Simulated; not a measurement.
**C₂H₅NO₂: single points with varied inputs**

Aim: run C₂H₅NO₂ under a spread of inputs, and see what each costs and gives.

The runs use an electronic-structure code, Gaussian basis; the settings change from run to run.

## Step 1: The relaxed structure

An earlier PBE0-D4 in a triple-zeta def2 set relaxation fixed the geometry.

10 atoms, charge 0, spin multiplicity 1.

Atoms are counted from 1 here; the program's logs count them from 0.

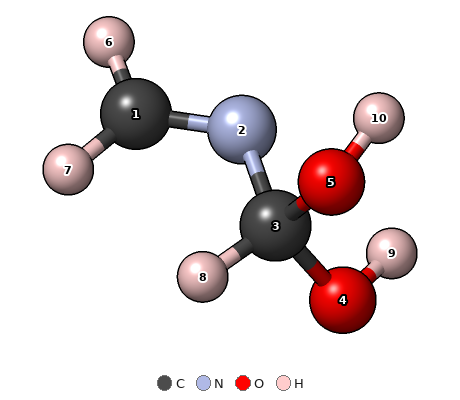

The geometry (carbon dark grey, nitrogen light blue, oxygen red, hydrogen pink); atoms are numbered from 1 in the order of the file.

## Step 2: B2PLYP/def2-SVPD

Options: charge +1, multiplicity 2, atoms shaken by 0.08 Å, relativity set to none.

Input file in.yaml:

```yaml
crystal:
  periodic: [false, false, false]
  atoms:
    - {symbol: C, position_ang: [-0.812293, 1.377316, -0.711212]}
    - {symbol: N, position_ang: [-0.553693, 0.139910, -0.510951]}
    - {symbol: C, position_ang: [0.449607, -0.331680, 0.456003]}
    - {symbol: O, position_ang: [-0.277231, -0.972255, 1.459620]}
    - {symbol: O, position_ang: [1.395868, -0.958976, -0.264221]}
    - {symbol: H, position_ang: [-1.543979, 1.632685, -1.463721]}
    - {symbol: H, position_ang: [-0.118780, 2.106431, -0.208166]}
    - {symbol: H, position_ang: [0.908062, 0.468767, 0.895312]}
    - {symbol: H, position_ang: [-0.943790, -1.621361, 1.062433]}
    - {symbol: H, position_ang: [1.085860, -1.734143, -0.890179]}
basis:
  gaussian: {orbitals: def2-SVPD}
total_charge: 1
magnetization: {spin_polarized: true, initial_magnetization: 1}
hamiltonian: {xc: {name: B2PLYP}, pseudopotentials: {relativity: none}}
```

On the command line:

```console
$ dft run in.yaml --threads 4 --pin off --events-out ev --progress --plain --max-ram 10444MiB
```

Standard output:

```text
Functional definition: B2PLYP
  name "B2PLYP"
  cite "Grimme, J. Chem. Phys. 124, 034108 (2006) doi:10.1063/1.2148954"
  cite "Becke, Phys. Rev. A 38, 3098 (1988) doi:10.1103/PhysRevA.38.3098"
  cite "Lee, Yang & Parr, Phys. Rev. B 37, 785 (1988) doi:10.1103/PhysRevB.37.785"
  parameter a = 0.53
  parameter c = 0.27
  exchange = (1 - a)*b88_x + a*exact_x
  correlation = (1 - c)*lyp_c + c*(mp2_os + mp2_ss)
1436 factors; integrals over basis functions are off by at most 9.5e-4 eV
mean field evaluation 1: about -7698.3840 eV, gradient 5.0e1 eV
mean field evaluation 2: about -7698.6628 eV, gradient 5.0e1 eV
mean field evaluation 4: about -7708.3230 eV, gradient 6.9e0 eV
mean field evaluation 8: about -7708.6493 eV, gradient 6.7e-1 eV
mean field evaluation 16: about -7708.6710 eV, gradient 3.4e-2 eV
mean field evaluation 32: about -7708.6711 eV, gradient 5.1e-5 eV
mean field -7708.67106913 eV, -283.2884366655 hartree, gradient 6.1e-6 eV, S^2 0.782101; 3 other end points of the search recorded, 0 dependent functions left out
5 core orbitals not correlated: weight in the atoms' cores, before any rotation towards them, 1.000 or more for the frozen orbitals, at most 0.000 for the correlated occupied ones
reference -7708.67123450 eV, -283.2884427428 hartree; 15, 14 occupied and 126, 127 virtual orbitals, 1436 factors
second order -26.99508686 eV of doubles, -0.00000000 eV of singles
Total energy: -7715.95990795 eV, -283.5562965517 hartree
```

Wall time 5 s (4 threads of Arm Neoverse V2, shared host); peak memory 0.46 GiB.

⟨S²⟩ 0.782.

## Step 3: rPW86-PBE/def2-SVPD

This run has charge +1, multiplicity 2, coordinates scaled by 0.92, D3(BJ) with three-body dispersion.

Input file in.yaml:

```yaml
crystal:
  periodic: [false, false, false]
  atoms:
    - {symbol: C, position_ang: [-0.637341, 1.185394, -0.676976]}
    - {symbol: N, position_ang: [-0.463400, 0.056731, -0.491863]}
    - {symbol: C, position_ang: [0.420674, -0.299208, 0.433165]}
    - {symbol: O, position_ang: [-0.193630, -0.954680, 1.340395]}
    - {symbol: O, position_ang: [1.353836, -0.956371, -0.139032]}
    - {symbol: H, position_ang: [-1.300384, 1.473165, -1.370905]}
    - {symbol: H, position_ang: [-0.150595, 1.909199, -0.170341]}
    - {symbol: H, position_ang: [0.864156, 0.478875, 0.895975]}
    - {symbol: H, position_ang: [-0.794887, -1.468136, 0.937845]}
    - {symbol: H, position_ang: [0.977932, -1.471982, -0.755501]}
basis:
  gaussian: {orbitals: def2-SVPD}
total_charge: 1
magnetization: {spin_polarized: true, initial_magnetization: 1}
hamiltonian: {xc: {name: rPW86-PBE}, dispersion: d3bjatm}
output: {forces: true}
```

The command is unchanged.

Standard output, cut to the lines that bear on the results:

```text
Functional definition: rPW86-PBE
  name "rPW86-PBE"
  cite "Murray, Lee & Langreth, J. Chem. Theory Comput. 5, 2754 (2009) doi:10.1021/ct900365q"
  cite "Perdew, Burke & Ernzerhof, Phys. Rev. Lett. 77, 3865 (1996) doi:10.1103/PhysRevLett.77.3865"
  parent pbe
[...]
1203 factors; their error is unknown
[...]
mean field -7735.53901580 eV, -284.2758154941 hartree, gradient 3.2e-5 eV, S^2 0.751947; 3 other end points of the search recorded, 0 dependent functions left out
[...]
reference -7735.53913349 eV, -284.2758198189 hartree; 20, 19 occupied and 126, 127 virtual orbitals, 1203 factors
Total energy: -7735.71690201 eV, -284.2823526915 hartree
Atom 0 at    -0.637341     1.185394    -0.676976 Å, force    -2.251670     6.176971    -2.473897 eV/Å
Atom 1 at    -0.463400     0.056731    -0.491863 Å, force    -1.339078    -5.840786    -1.826122 eV/Å
Atom 2 at     0.420674    -0.299208     0.433165 Å, force     1.027095     0.431663     1.139145 eV/Å
Atom 3 at    -0.193630    -0.954680     1.340395 Å, force     0.769963    -1.099960     7.306726 eV/Å
Atom 4 at     1.353836    -0.956371    -0.139032 Å, force     7.546951    -0.221893     1.119718 eV/Å
Atom 5 at    -1.300384     1.473165    -1.370905 Å, force    -3.401818     1.717436    -2.956829 eV/Å
Atom 6 at    -0.150595     1.909199    -0.170341 Å, force     2.286796     3.279543     1.825330 eV/Å
Atom 7 at     0.864156     0.478875     0.895975 Å, force     1.638148     3.822411     1.908005 eV/Å
Atom 8 at    -0.794887    -1.468136     0.937845 Å, force    -4.497628    -3.947577    -1.785149 eV/Å
Atom 9 at     0.977932    -1.471982    -0.755501 Å, force    -1.778760    -4.317806    -4.256927 eV/Å
Dipole moment:    -0.400862     0.371205    -0.481122 e Å
```

Wall time 10 s (4 threads of Arm Neoverse V2, shared host); peak memory 0.46 GiB.

Largest force 7.633 eV/Å, ⟨S²⟩ 0.752.

## Step 4: B97M-V/def2-mTZVP

Options: charge -1, multiplicity 2, restricted open-shell orbitals, density fitting with def2-universal-jkfit.

Input file in.yaml:

```yaml
crystal:
  periodic: [false, false, false]
  atoms:
    - {symbol: C, position_ang: [-0.692762, 1.288472, -0.735843]}
    - {symbol: N, position_ang: [-0.503696, 0.061665, -0.534633]}
    - {symbol: C, position_ang: [0.457254, -0.325226, 0.470832]}
    - {symbol: O, position_ang: [-0.210467, -1.037695, 1.456951]}
    - {symbol: O, position_ang: [1.471560, -1.039534, -0.151122]}
    - {symbol: H, position_ang: [-1.413461, 1.601266, -1.490114]}
    - {symbol: H, position_ang: [-0.163690, 2.075216, -0.185154]}
    - {symbol: H, position_ang: [0.939300, 0.520516, 0.973886]}
    - {symbol: H, position_ang: [-0.864008, -1.595800, 1.019397]}
    - {symbol: H, position_ang: [1.062969, -1.599981, -0.821197]}
basis:
  gaussian: {orbitals: def2-mTZVP, fitting: {mean_field: def2-universal-jkfit}}
total_charge: -1
magnetization: {spin_polarized: false, initial_magnetization: 1}
hamiltonian: {xc: {name: B97M-V}}
output: {forces: true}
```

Same command.

Standard output, cut to the lines that bear on the results:

```text
Functional definition: B97M-V
  name "B97M-V"
  cite "Mardirossian & Head-Gordon, J. Chem. Phys. 142, 074111 (2015) doi:10.1063/1.4907719"
  cite "Becke, J. Chem. Phys. 107, 8554 (1997) doi:10.1063/1.475007"
  cite "Vydrov & Van Voorhis, J. Chem. Phys. 133, 244103 (2010) doi:10.1063/1.3521275"
  # Of w^i u^j: cxij and so on, Table III.
[...]
  gx(w, u) = cx00 + cx01*u + cx02*u^2 + (cx10 + cx11*u)*w
  gss(w, u) = css00 + css02*u^2 + css10*w + (css32*w^3 + css42*w^4)*u^2
  gos(w, u) = cos00 + cos01*u + cos03*u^3 + cos10*w + cos32*w^3*u^2
[...]
      + integral(e_c_pw_mod_opposite_spin*gos(b97_w_opposite, b97_u_opposite)) + vv10(b, c)
471 factors; integrals over basis functions are off by at most 8.8e-1 eV
[...]
mean field -7738.30918005 eV, -284.3776171525 hartree, gradient 1.8e-7 eV, S^2 0.750000; 7 other end points of the search recorded, 0 dependent functions left out
[...]
Atom 0 at    -0.692762     1.288472    -0.735843 Å, force    -0.971858     5.662570    -1.031243 eV/Å
Atom 1 at    -0.503696     0.061665    -0.534633 Å, force     1.662854    -6.165958     1.760681 eV/Å
Atom 2 at     0.457254    -0.325226     0.470832 Å, force    -2.270922     1.472635    -2.380039 eV/Å
Atom 3 at    -0.210467    -1.037695     1.456951 Å, force     0.406513    -0.938111     1.659925 eV/Å
Atom 4 at     1.471560    -1.039534    -0.151122 Å, force     1.641392    -0.934882     0.487506 eV/Å
Atom 5 at    -1.413461     1.601266    -1.490114 Å, force     0.059280     0.182297     0.061824 eV/Å
Atom 6 at    -0.163690     2.075216    -0.185154 Å, force    -0.050946     0.213273    -0.056022 eV/Å
Atom 7 at     0.939300     0.520516     0.973886 Å, force     0.094835    -0.022934     0.099524 eV/Å
Atom 8 at    -0.864008    -1.595800     1.019397 Å, force    -0.180359     0.267806    -0.399136 eV/Å
Atom 9 at     1.062969    -1.599981    -0.821197 Å, force    -0.390788     0.263304    -0.203021 eV/Å
Dipole moment:     0.184597    -0.520112     0.197027 e Å
```

Run time: 17 s. Hardware: 4 threads of Arm Neoverse V2, shared host; peak memory 0.36 GiB.

Largest force 6.625 eV/Å.

## Step 5: B2PLYP/def2-mTZVP

Set apart from the defaults: unrestricted orbitals.

in.yaml: that of step 4 with these lines changed.

```diff
@@ -14,6 +14,4 @@
 basis:
-  gaussian: {orbitals: def2-mTZVP, fitting: {mean_field: def2-universal-jkfit}}
-total_charge: -1
-magnetization: {spin_polarized: false, initial_magnetization: 1}
-hamiltonian: {xc: {name: B97M-V}}
-output: {forces: true}
+  gaussian: {orbitals: def2-mTZVP}
+magnetization: {spin_polarized: true, initial_magnetization: 0}
+hamiltonian: {xc: {name: B2PLYP}}
```

The command is unchanged.

Standard output, cut to the lines that bear on the results:

```text
Functional definition: B2PLYP
  name "B2PLYP"
  cite "Grimme, J. Chem. Phys. 124, 034108 (2006) doi:10.1063/1.2148954"
  cite "Becke, Phys. Rev. A 38, 3098 (1988) doi:10.1103/PhysRevA.38.3098"
  cite "Lee, Yang & Parr, Phys. Rev. B 37, 785 (1988) doi:10.1103/PhysRevB.37.785"
[...]
1109 factors; integrals over basis functions are off by at most 1.1e-3 eV
[...]
mean field -7726.66717092 eV, -283.9497812081 hartree, gradient 3.4e-6 eV, S^2 0.000000; 0 other end points of the search recorded, 0 dependent functions left out
5 core orbitals not correlated: weight in the atoms' cores, before any rotation towards them, 1.000 or more for the frozen orbitals, at most 0.000 for the correlated occupied ones
reference -7726.66732482 eV, -283.9497868638 hartree; 15, 15 occupied and 100, 100 virtual orbitals, 1109 factors
second order -27.88210945 eV of doubles, -0.00000000 eV of singles
Total energy: -7734.19549437 eV, -284.2264419921 hartree
```

It took 1.9 s on 4 threads of Arm Neoverse V2, shared host; peak memory 0.3 GiB.

⟨S²⟩ 0.000.

## Step 6: revPBE0/def2-TZVP

Set apart from the defaults: D4 dispersion, high accuracy, the search for lower states set to full.

in.yaml: that of step 5 with these lines changed.

```diff
@@ -14,4 +14,6 @@
 basis:
-  gaussian: {orbitals: def2-mTZVP}
-magnetization: {spin_polarized: true, initial_magnetization: 0}
-hamiltonian: {xc: {name: B2PLYP}}
+  gaussian: {orbitals: def2-TZVP}
+hamiltonian: {xc: {name: revPBE0}, dispersion: d4}
+accuracy: high
+scf: {lower_state_search: full}
+output: {forces: true}
```

Launched as before.

Standard output, cut to the lines that bear on the results:

```text
Functional definition: revPBE0
  name "revPBE0"
  cite "Zhang & Yang, Phys. Rev. Lett. 80, 890 (1998) doi:10.1103/PhysRevLett.80.890"
  cite "Adamo & Barone, J. Chem. Phys. 110, 6158 (1999) doi:10.1063/1.478522"
  cite "Perdew, Burke & Ernzerhof, Phys. Rev. Lett. 77, 3865 (1996) doi:10.1103/PhysRevLett.77.3865"
[...]
3423 factors; integrals over basis functions are off by at most 4.8e-9 eV
[...]
mean field -7738.13720420 eV, -284.3712971565 hartree, gradient 3.1e-8 eV, S^2 0.000000; 0 other end points of the search recorded, 0 dependent functions left out
[...]
reference -7738.13720754 eV, -284.3712972793 hartree; 20, 20 occupied and 165, 165 virtual orbitals, 3423 factors
Total energy: -7738.52337245 eV, -284.3854885780 hartree
Atom 0 at    -0.692762     1.288472    -0.735843 Å, force    -0.012561     0.140715    -0.013446 eV/Å
Atom 1 at    -0.503696     0.061665    -0.534633 Å, force    -0.085566    -0.107415    -0.089079 eV/Å
Atom 2 at     0.457254    -0.325226     0.470832 Å, force     0.041841     0.101936     0.043506 eV/Å
Atom 3 at    -0.210467    -1.037695     1.456951 Å, force    -0.094304    -0.089282     0.130680 eV/Å
Atom 4 at     1.471560    -1.039534    -0.151122 Å, force     0.134692    -0.090008    -0.087956 eV/Å
Atom 5 at    -1.413461     1.601266    -1.490114 Å, force    -0.010028     0.011919    -0.010609 eV/Å
Atom 6 at    -0.163690     2.075216    -0.185154 Å, force    -0.002943     0.019890    -0.002873 eV/Å
Atom 7 at     0.939300     0.520516     0.973886 Å, force     0.007556    -0.000355     0.007757 eV/Å
Atom 8 at    -0.864008    -1.595800     1.019397 Å, force     0.012421     0.006244     0.009420 eV/Å
Atom 9 at     1.062969    -1.599981    -0.821197 Å, force     0.008891     0.006356     0.012600 eV/Å
Dipole moment:    -0.302438     0.239132    -0.316728 e Å
```

Wall time 8 s (4 threads of Arm Neoverse V2, shared host); peak memory 0.97 GiB.

Largest force 0.184 eV/Å, dipole 2.40 D.

(Part 1 of 2 ends here.)
